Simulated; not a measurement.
# Bilayer GaSe: surface electronic structure, part 3 of 4

How far below the vacuum do the levels of bilayer GaSe lie, and where along the normal do they sit?

What experiments report for this system:
- Band energy, valence band maximum against Fermi level, 3 tetralayers: -1.3 eV (ARPES, 60 eV photons; MBE grown on bilayer graphene; 300 K; relative to Fermi level, so depends on doping and band alignment with the graphene substrate). “Tunable Quasiparticle Band Gap in Few Layer GaSe/graphene Van der Waals Heterostructures”, 2017, arxiv:1707.01288.

DFT, PBEsol, plane-wave PAW, default files, scalar-relativistic.

So far, gap on the k-mesh (eV): step 2 (relaxing the atoms) 1.53; step 3 (bands by layer) 1.47.

### 4. Field of 0.05 V/Å

A field of 0.05 V/Å is put across the sheets, as a gate would, with the atoms held; the dipole correction keeps the images out.

input.yaml reads:

```yaml
crystal:
  lattice:
    - [3.742, 0.0, 0.0]
    - [-1.871, 3.240667061, 0.0]
    - [0.0, 0.0, 27.7352]
  atoms:
    - { symbol: Se, position: [0.3333333333, 0.6666666667, 0.7246854666] }
    - { symbol: Ga, position: [0.6666666667, 0.3333333333, 0.6827612039] }
    - { symbol: Ga, position: [0.6666666667, 0.3333333333, 0.5957925062] }
    - { symbol: Se, position: [0.3333333333, 0.6666666667, 0.5539719069] }
    - { symbol: Se, position: [0.6666666667, 0.3333333333, 0.4460280931] }
    - { symbol: Ga, position: [0.3333333333, 0.6666666667, 0.4042074938] }
    - { symbol: Ga, position: [0.3333333333, 0.6666666667, 0.3172387961] }
    - { symbol: Se, position: [0.6666666667, 0.3333333333, 0.2753145334] }
kpoints:
  mp_grid: { grid: [12, 12, 1] }
  band_path:
    path:
      - [0.3333333333333, 0.3333333333333, 0.0]
      - [0.0, 0.0, 0.0]
      - [0.5, 0.0, 0.0]
      - [0.3333333333333, 0.3333333333333, 0.0]
    npoints: 16
scf:
  occupations: { method: fermi_dirac, width: 0.02 }
  n_extra_bands: 11
hamiltonian:
  xc: pbesol
  pseudopotentials: { kind: paw }
output:
  forces: true
  write_potential: true
  volumetric_format: []
  fatbands: true
efield:
  axis: 3
  dipole_correction: true
  amplitude: 0.05
```

Run with:

```console
$ dft run input.yaml --threads 4 --pin off --max-ram 11264MiB --backend cpu --events-out ev --progress --plain --runs-dir out
```

Numbers of over 12 decimals in the logs are rounded to 6 here.

Output:

```text
[...]
Crystal: 8 atoms, lattice volume = 336.333 Å³
Basis set: ecut = 420 eV, 6597 PW (Γ), exchange–correlation on 54×54×384 points (8 copies of the dense FFT grid, shifted against one another)
Bands: 69, of which v1, the nominal top of the filled ones, is band 58 counted from 1 (57 counted from 0)
Symmetry: 6 space group operations
k-points: 19 of 144 (time reversal used)
[...]
SCF iter   1: F=—  HF=-36674.584426 eV  |F-HF|=—  |Δ(HF+E_count)|=         —  Δρ=2.46e-2  dr2=2.04e0  ethr=1.76e-3  p=0.049 e·Å  D=2.66e-2 V/Å  ΔV_dip=-0.74 eV  dr2_dipole=3.13e-4  V_vac-E_F(+/−)=5.75/5.27 eV  ⟨swp⟩=1.2  Hψ=6946  notcnv=0
efield: sawtooth ramp at fractional position 0.9500 (placed from the atoms, in the widest stretch of the axis that holds none; the zero of the levels goes with the place), width 0.1000; the density the first Hamiltonian is built on has a dipole p = 0.049 e·Å; the dipole correction subtracts the counter field D = 2.66e-2 V/Å, which shifts the + side's vacuum level by -0.74 eV against the − side's; the planar-averaged density in the ramp window peaks in size at 2.4e-5 e/Å³
[...]
SCF iter   2: F=—  HF=-36674.125355 eV  |F-HF|=—  |Δ(HF+E_count)|=   4.59e-1  Δρ=1.32e-2  dr2=4.68e-1  ethr=1.76e-3  p=0.042 e·Å  D=2.27e-2 V/Å  ΔV_dip=-0.63 eV  dr2_dipole=2.25e-4  V_vac-E_F(+/−)=5.41/4.83 eV  ⟨swp⟩=3.3  Hψ=2225  notcnv=0
[...]
SCF iter  10: F=-36674.035158 eV  HF=-36674.035158 eV  |F-HF|=2.43e-8  |Δ(HF+E_count)|=   6.33e-8  Δρ=4.69e-6  dr2=7.60e-8  ethr=8.62e-11  p=0.045 e·Å  D=2.42e-2 V/Å  ΔV_dip=-0.67 eV  dr2_dipole=1.32e-9  V_vac-E_F(+/−)=4.88/4.34 eV  ⟨swp⟩=15.1  Hψ=11217  notcnv=0
SCF 1 converged in 10 iterations: F = -36674.035158 eV  dr2 = 7.60e-8
[...]
efield: sawtooth ramp at fractional position 0.9500 (kept from the solve that this one continues, or follows in the run), width 0.1000; the density the first Hamiltonian is built on has a dipole p = 0.045 e·Å; the dipole correction subtracts the counter field D = 2.42e-2 V/Å, which shifts the + side's vacuum level by -0.67 eV against the − side's; the planar-averaged density in the ramp window peaks in size at 2.4e-5 e/Å³
[...]
SCF converged after 10 iterations
Free energy (F): -36674.035158 eV
[...]
Internal energy: -36674.035158 eV  (E = F + TS)
E sigma→0 (E₀):  -36674.035158 eV
Fermi energy:    2.528978 eV
Dipole field:    D = 0.024243 V/Å  (p = 0.045060 e·Å, saw-weighted, corrected)
Work function:   not extracted (applied field tilts the vacuum); planar V_es + V_field profile in the machine report
Levels:          The Fermi level and band energies are counted from a zero that moves with the ramp; work functions are not
[...]
--- Forces (eV/Å), atoms counted from 1 ---
  atom   1  Se     0.00000000    -0.00000000     0.08293887
  atom   2  Ga     0.00000000     0.00000000     0.06454421
  atom   3  Ga     0.00000000     0.00000000     0.02045553
  atom   4  Se     0.00000000    -0.00000000    -0.02682649
  atom   5  Se     0.00000000     0.00000000     0.01364548
  atom   6  Ga     0.00000000    -0.00000000    -0.00699200
  atom   7  Ga     0.00000000    -0.00000000    -0.05026831
  atom   8  Se     0.00000000     0.00000000    -0.09751210
  max |Σ_I F_I| component: 1.48e-5 eV/Å
--- Band table (eV; the first three rows and the last of 19) ---
  k-point 0: bands = [... 54 lower, 0.8451, 0.9229, 0.9229, 1.7164, 3.2428, 3.8572, 4.2345, 4.3568, ... 7 higher]
  k-point 1: bands = [... 54 lower, 0.7314, 0.8181, 1.0580, 1.7781, 3.7878, 4.2287, 4.6781, 4.8065, ... 7 higher]
  k-point 2: bands = [... 54 lower, 0.4494, 0.5539, 1.1279, 1.6731, 4.4423, 4.5290, 4.5970, 4.8229, ... 7 higher]
  k-point 18: bands = [... 54 lower, -0.4065, -0.3953, 0.0303, 0.0378, 3.5700, 3.9852, 4.7762, 4.8230, ... 7 higher]
```

Run time: 70 s. Hardware: 4 threads of Intel Xeon at 2.50GHz (Skylake/Cascade Lake), shared host; peak memory 1.3 GiB.

Numbers from this step:

```yaml
free_energy: -36674.0352 eV
symmetry_operations: 6
gap_on_the_k_mesh: 1.465 eV
gap_on_the_path: 1.465 eV
least_direct_gap_on_the_path: 1.526 eV
valence_top_on_path: -2.00e-4 eV
dipole_of_the_cell_along_the_normal: 0.045 e*A
```

The electronic bands at the labelled points (eV, zero at the valence-band maximum; v1 is the highest filled band, c1 the lowest empty one):

| point | v4 | v3 | v2 | v1 | c1 | c2 | c3 | c4 |
| --- | --- | --- | --- | --- | --- | --- | --- | --- |
| K | -2.19 | -2.17 | -1.75 | -1.74 | 1.79 | 2.21 | 3.00 | 3.04 |
| Γ | -0.93 | -0.85 | -0.85 | -0.06 | 1.47 | 2.08 | 2.46 | 2.58 |
| M | -2.15 | -2.08 | -1.94 | -1.64 | 1.55 | 1.64 | 2.00 | 2.08 |
| K | -2.19 | -2.17 | -1.75 | -1.74 | 1.79 | 2.21 | 3.00 | 3.04 |

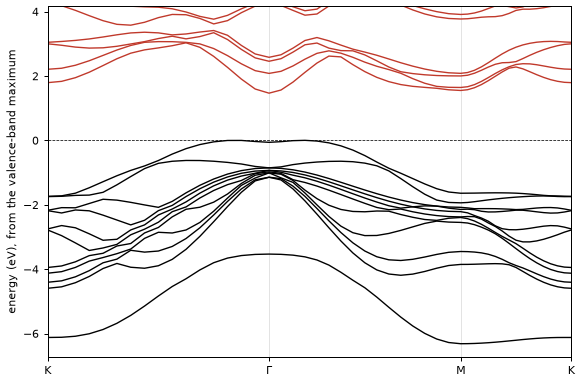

Electronic bands along the path; lines of filled and empty bands in two colours.

The two runs compared:

| quantity | this run | base run | difference |
| --- | --- | --- | --- |
| gap on the k-mesh (eV) | 1.4646 | 1.4664 | -0.00176 |

On this path the gap is indirect, 1.47 eV, with the valence top between Γ and M and the conduction bottom at Γ. The least direct gap is 1.53 eV.

### 5. Field of 0.1 V/Å

A field of 0.1 V/Å is put across the sheets, as a gate would, with the atoms held; the dipole correction keeps the images out.

Edit input.yaml of step 4 so:

```diff
@@ -37,2 +37,2 @@
   dipole_correction: true
-  amplitude: 0.05
+  amplitude: 0.1
```

Output:

```text
[...]
Crystal: 8 atoms, lattice volume = 336.333 Å³
Basis set: ecut = 420 eV, 6597 PW (Γ), exchange–correlation on 54×54×384 points (8 copies of the dense FFT grid, shifted against one another)
Bands: 69, of which v1, the nominal top of the filled ones, is band 58 counted from 1 (57 counted from 0)
Symmetry: 6 space group operations
k-points: 19 of 144 (time reversal used)
[...]
SCF iter  11: F=-36674.038533 eV  HF=-36674.038533 eV  |F-HF|=2.69e-10  |Δ(HF+E_count)|=   3.00e-8  Δρ=1.39e-6  dr2=7.17e-9  ethr=8.62e-11  p=0.090 e·Å  D=4.84e-2 V/Å  ΔV_dip=-1.34 eV  dr2_dipole=2.09e-10  V_vac-E_F(+/−)=5.14/4.05 eV  ⟨swp⟩=16.3  Hψ=10567  notcnv=0
SCF 1 converged in 11 iterations: F = -36674.038533 eV  dr2 = 7.17e-9
[...]
SCF converged after 11 iterations
Free energy (F): -36674.038533 eV
[...]
Internal energy: -36674.038533 eV  (E = F + TS)
E sigma→0 (E₀):  -36674.038533 eV
Fermi energy:    2.528491 eV
Dipole field:    D = 0.048433 V/Å  (p = 0.090022 e·Å, saw-weighted, corrected)
Work function:   not extracted (applied field tilts the vacuum); planar V_es + V_field profile in the machine report
[...]
--- Forces (eV/Å), atoms counted from 1 ---
  atom   1  Se     0.00000000    -0.00000000     0.07591421
  atom   2  Ga     0.00000000     0.00000000     0.07174384
  atom   3  Ga     0.00000000     0.00000000     0.02708861
  atom   4  Se     0.00000000    -0.00000000    -0.03357675
  atom   5  Se     0.00000000     0.00000000     0.00726272
  atom   6  Ga     0.00000000    -0.00000000    -0.00019741
  atom   7  Ga     0.00000000    -0.00000000    -0.04321824
  atom   8  Se     0.00000000     0.00000000    -0.10502345
  max |Σ_I F_I| component: 6.48e-6 eV/Å
--- Band table (eV; the first three rows and the last of 19) ---
  k-point 0: bands = [... 54 lower, 0.8446, 0.9424, 0.9424, 1.7179, 3.2396, 3.8591, 4.2220, 4.3701, ... 7 higher]
  k-point 1: bands = [... 54 lower, 0.7308, 0.8358, 1.0560, 1.7802, 3.7828, 4.2325, 4.6649, 4.8200, ... 7 higher]
  k-point 2: bands = [... 54 lower, 0.4478, 0.5689, 1.1246, 1.6763, 4.4306, 4.5160, 4.6143, 4.8291, ... 7 higher]
  k-point 18: bands = [... 54 lower, -0.4152, -0.3926, 0.0307, 0.0458, 3.5651, 3.9895, 4.7522, 4.8457, ... 7 higher]
```

The job ended after 65 s (4 threads; peak memory 1.3 GiB; 4.2 min of CPU time).

This step gave:

```yaml
free_energy: -36674.0385 eV
fermi_energy: 2.528 eV
gap_on_the_k_mesh: 1.459 eV
gap_on_the_path: 1.460 eV
least_direct_gap_on_the_path: 1.522 eV
valence_top_on_path: -1.00e-4 eV
dipole_of_the_cell_along_the_normal: 0.09 e*A
```

The electronic bands at the labelled points (eV, zero at the valence-band maximum; v1 is the highest filled band, c1 the lowest empty one):

| point | v4 | v3 | v2 | v1 | c1 | c2 | c3 | c4 |
| --- | --- | --- | --- | --- | --- | --- | --- | --- |
| K | -2.19 | -2.17 | -1.75 | -1.73 | 1.78 | 2.21 | 2.97 | 3.07 |
| Γ | -0.94 | -0.84 | -0.84 | -0.06 | 1.46 | 2.08 | 2.44 | 2.59 |
| M | -2.15 | -2.07 | -1.94 | -1.64 | 1.54 | 1.64 | 2.00 | 2.09 |
| K | -2.19 | -2.17 | -1.75 | -1.73 | 1.78 | 2.21 | 2.97 | 3.07 |

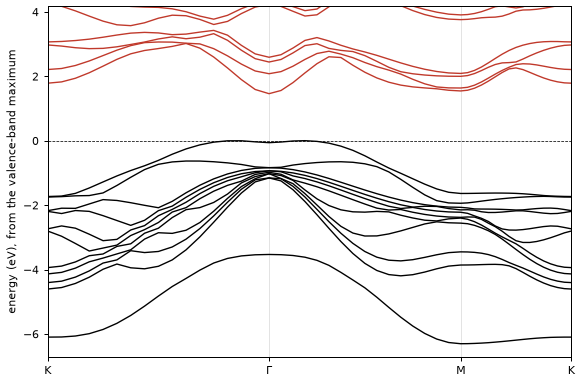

Electronic bands along the path; lines of filled and empty bands in two colours.

Side by side:

| quantity | this run | base run | difference |
| --- | --- | --- | --- |
| gap on the k-mesh (eV) | 1.4594 | 1.4664 | -0.00697 |

The value for the gap on the k-mesh stays at 1.46 eV, as in step 4 (changed since: field along the normal (V/Å) 0.1).

### 6. Field of 0.2 V/Å

A field of 0.2 V/Å is put across the sheets, as a gate would, with the atoms held; the dipole correction keeps the images out.

Edit input.yaml of step 5 so:

```diff
@@ -37,2 +37,2 @@
   dipole_correction: true
-  amplitude: 0.1
+  amplitude: 0.2
```

Output:

```text
[...]
Crystal: 8 atoms, lattice volume = 336.333 Å³
Basis set: ecut = 420 eV, 6597 PW (Γ), exchange–correlation on 54×54×384 points (8 copies of the dense FFT grid, shifted against one another)
Bands: 69, of which v1, the nominal top of the filled ones, is band 58 counted from 1 (57 counted from 0)
Symmetry: 6 space group operations
k-points: 19 of 144 (time reversal used)
[...]
SCF iter  10: F=-36674.052034 eV  HF=-36674.052034 eV  |F-HF|=2.02e-9  |Δ(HF+E_count)|=   6.65e-7  Δρ=4.54e-6  dr2=7.66e-8  ethr=8.62e-11  p=0.180 e·Å  D=9.69e-2 V/Å  ΔV_dip=-2.69 eV  dr2_dipole=9.31e-10  V_vac-E_F(+/−)=5.66/3.48 eV  ⟨swp⟩=15.6  Hψ=11226  notcnv=0
SCF 1 converged in 10 iterations: F = -36674.052034 eV  dr2 = 7.66e-8
[...]
SCF converged after 10 iterations
Free energy (F): -36674.052034 eV
[...]
Internal energy: -36674.052034 eV  (E = F + TS)
E sigma→0 (E₀):  -36674.052034 eV
Fermi energy:    2.526307 eV
Dipole field:    D = 0.096885 V/Å  (p = 0.180080 e·Å, saw-weighted, corrected)
Work function:   not extracted (applied field tilts the vacuum); planar V_es + V_field profile in the machine report
[...]
--- Forces (eV/Å), atoms counted from 1 ---
  atom   1  Se     0.00000000    -0.00000000     0.06222762
  atom   2  Ga     0.00000000     0.00000000     0.08635634
  atom   3  Ga     0.00000000     0.00000000     0.04032611
  atom   4  Se     0.00000000    -0.00000000    -0.04754511
  atom   5  Se     0.00000000     0.00000000    -0.00505437
  atom   6  Ga     0.00000000    -0.00000000     0.01343245
  atom   7  Ga     0.00000000    -0.00000000    -0.02934377
  atom   8  Se     0.00000000     0.00000000    -0.12043827
  max |Σ_I F_I| component: 3.90e-5 eV/Å
--- Band table (eV; the first three rows and the last of 19) ---
  k-point 0: bands = [... 54 lower, 0.8569, 0.9950, 0.9950, 1.7234, 3.2271, 3.8658, 4.1861, 4.4085, ... 7 higher]
  k-point 1: bands = [... 54 lower, 0.7416, 0.8856, 1.0480, 1.7882, 3.7633, 4.2466, 4.6262, 4.8592, ... 7 higher]
  k-point 2: bands = [... 54 lower, 0.4540, 0.6140, 1.1118, 1.6882, 4.3898, 4.4853, 4.6564, 4.8517, ... 7 higher]
  k-point 18: bands = [... 54 lower, -0.4388, -0.3920, 0.0390, 0.0692, 3.5461, 4.0054, 4.7029, 4.8893, ... 7 higher]
```

Run time: 68 s. Hardware: 4 threads; peak memory 1.3 GiB; 4.3 min of CPU time.

This step gave:

```
free energy                         : -36674.0520 eV
Fermi energy                        : 2.526 eV
gap on the k-mesh                   : 1.439 eV
gap on the path                     : 1.439 eV
least direct gap on the path        : 1.504 eV
valence top on path                 : 3.00e-4 eV
dipole of the cell along the normal : 0.18 e*A
```

The electronic bands at the labelled points (eV, zero at the valence-band maximum; v1 is the highest filled band, c1 the lowest empty one):

| point | v4 | v3 | v2 | v1 | c1 | c2 | c3 | c4 |
| --- | --- | --- | --- | --- | --- | --- | --- | --- |
| K | -2.23 | -2.18 | -1.75 | -1.72 | 1.76 | 2.22 | 2.92 | 3.10 |
| Γ | -0.93 | -0.79 | -0.79 | -0.07 | 1.44 | 2.08 | 2.40 | 2.62 |
| M | -2.16 | -2.04 | -1.95 | -1.63 | 1.52 | 1.60 | 1.99 | 2.11 |
| K | -2.23 | -2.18 | -1.75 | -1.72 | 1.76 | 2.22 | 2.92 | 3.10 |

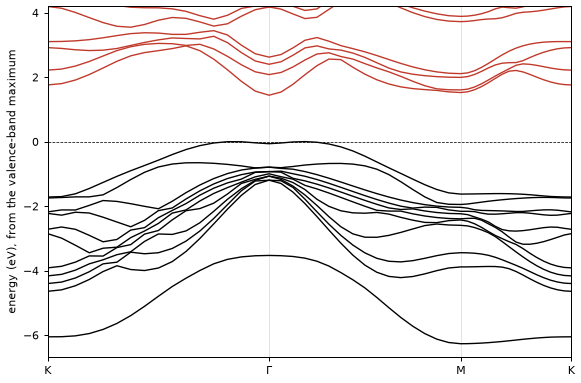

Electronic bands along the path; lines of filled and empty bands in two colours.

The two runs compared:

| quantity | this run | base run | difference |
| --- | --- | --- | --- |
| gap on the k-mesh (eV) | 1.4390 | 1.4664 | -0.0274 |

The path shows an indirect gap of 1.44 eV (valence top between Γ and M, conduction bottom at Γ). The least direct gap is 1.50 eV.

### 7. Field of 0.3 V/Å

A field of 0.3 V/Å is put across the sheets, as a gate would, with the atoms held; the dipole correction keeps the images out.

Edit input.yaml of step 6 so:

```diff
@@ -37,2 +37,2 @@
   dipole_correction: true
-  amplitude: 0.2
+  amplitude: 0.3
```

Output:

```text
[...]
Crystal: 8 atoms, lattice volume = 336.333 Å³
Basis set: ecut = 420 eV, 6597 PW (Γ), exchange–correlation on 54×54×384 points (8 copies of the dense FFT grid, shifted against one another)
Bands: 69, of which v1, the nominal top of the filled ones, is band 58 counted from 1 (57 counted from 0)
Symmetry: 6 space group operations
k-points: 19 of 144 (time reversal used)
[...]
SCF iter  10: F=-36674.074541 eV  HF=-36674.074541 eV  |F-HF|=7.30e-8  |Δ(HF+E_count)|=   1.40e-7  Δρ=4.61e-6  dr2=7.55e-8  ethr=8.62e-11  p=0.270 e·Å  D=1.45e-1 V/Å  ΔV_dip=-4.03 eV  dr2_dipole=3.71e-10  V_vac-E_F(+/−)=6.17/2.91 eV  ⟨swp⟩=15.7  Hψ=11785  notcnv=0
SCF 1 converged in 10 iterations: F = -36674.074541 eV  dr2 = 7.55e-8
[...]
SCF converged after 10 iterations
Free energy (F): -36674.074541 eV
[...]
Internal energy: -36674.074541 eV  (E = F + TS)
E sigma→0 (E₀):  -36674.074541 eV
Fermi energy:    2.522941 eV
Dipole field:    D = 0.145348 V/Å  (p = 0.270158 e·Å, saw-weighted, corrected)
Work function:   not extracted (applied field tilts the vacuum); planar V_es + V_field profile in the machine report
[...]
--- Forces (eV/Å), atoms counted from 1 ---
  atom   1  Se     0.00000000    -0.00000000     0.04918645
  atom   2  Ga     0.00000000     0.00000000     0.10114794
  atom   3  Ga     0.00000000     0.00000000     0.05332851
  atom   4  Se     0.00000000    -0.00000000    -0.06195143
  atom   5  Se     0.00000000     0.00000000    -0.01681905
  atom   6  Ga     0.00000000    -0.00000000     0.02719403
  atom   7  Ga     0.00000000    -0.00000000    -0.01573372
  atom   8  Se    -0.00000000     0.00000000    -0.13640084
  max |Σ_I F_I| component: 4.81e-5 eV/Å
--- Band table (eV; the first three rows and the last of 19) ---
  k-point 0: bands = [... 54 lower, 0.8801, 1.0537, 1.0537, 1.7324, 3.2073, 3.8754, 4.1467, 4.4531, ... 7 higher]
  k-point 1: bands = [... 54 lower, 0.7637, 0.9426, 1.0355, 1.8010, 3.7333, 4.2673, 4.5823, 4.9046, ... 7 higher]
  k-point 2: bands = [... 54 lower, 0.4730, 0.6677, 1.0917, 1.7068, 4.3363, 4.4513, 4.7000, 4.8849, ... 7 higher]
  k-point 18: bands = [... 54 lower, -0.4693, -0.3952, 0.0559, 0.1010, 3.5173, 4.0292, 4.6523, 4.9304, ... 7 higher]
```

Run time: 68 s. Hardware: 4 threads; peak memory 1.3 GiB.

This step gave:

| Quantity | Value |
| --- | --- |
| free energy | -36674.0745 eV |
| Fermi energy | 2.523 eV |
| gap on the k-mesh | 1.406 eV |
| gap on the path | 1.405 eV |
| least direct gap on the path | 1.475 eV |
| valence top on path | 9.00e-4 eV |
| dipole of the cell along the normal | 0.27 e*A |

Electronic bands along the path, in eV, zero at the valence-band maximum; v1 is the highest filled band, c1 the lowest empty one:

| point | v4 | v3 | v2 | v1 | c1 | c2 | c3 | c4 |
| --- | --- | --- | --- | --- | --- | --- | --- | --- |
| K | -2.27 | -2.20 | -1.75 | -1.70 | 1.72 | 2.23 | 2.85 | 3.13 |
| Γ | -0.92 | -0.75 | -0.75 | -0.07 | 1.41 | 2.07 | 2.35 | 2.65 |
| M | -2.19 | -2.00 | -1.96 | -1.61 | 1.49 | 1.56 | 1.99 | 2.13 |
| K | -2.27 | -2.20 | -1.75 | -1.70 | 1.72 | 2.23 | 2.85 | 3.13 |

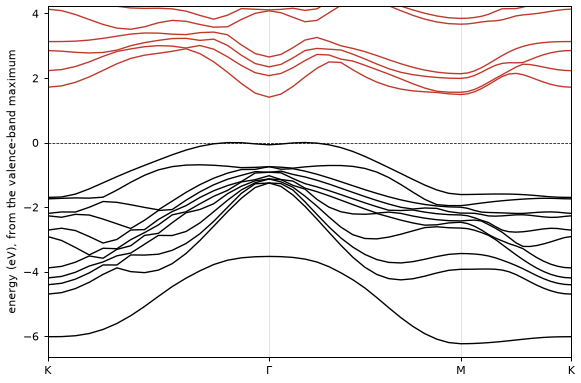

Electronic bands along the path; lines of filled and empty bands in two colours.

The two runs compared:

| quantity | this run | base run | difference |
| --- | --- | --- | --- |
| gap on the k-mesh (eV) | 1.4063 | 1.4664 | -0.0601 |

The two runs differ clearly in the gap on the k-mesh: 1.41 eV against 1.47 eV.

(Continued in part 4 of 4.)

[Logs are printed without paths, hosts, clocks, repeated set-up lines and the standing remarks that a program may print on its own settings, such as how far it seeks lower states.]

[Hosts, paths, dates, database ids (printed as entryN), source tags and the programs' standing remarks are cut or masked in the printed files.]

[Maps of the electrostatic potential energy from the program leave out the sawtooth potential of an applied field or a dipole correction, so their vacuum need not be flat; work functions include it.]
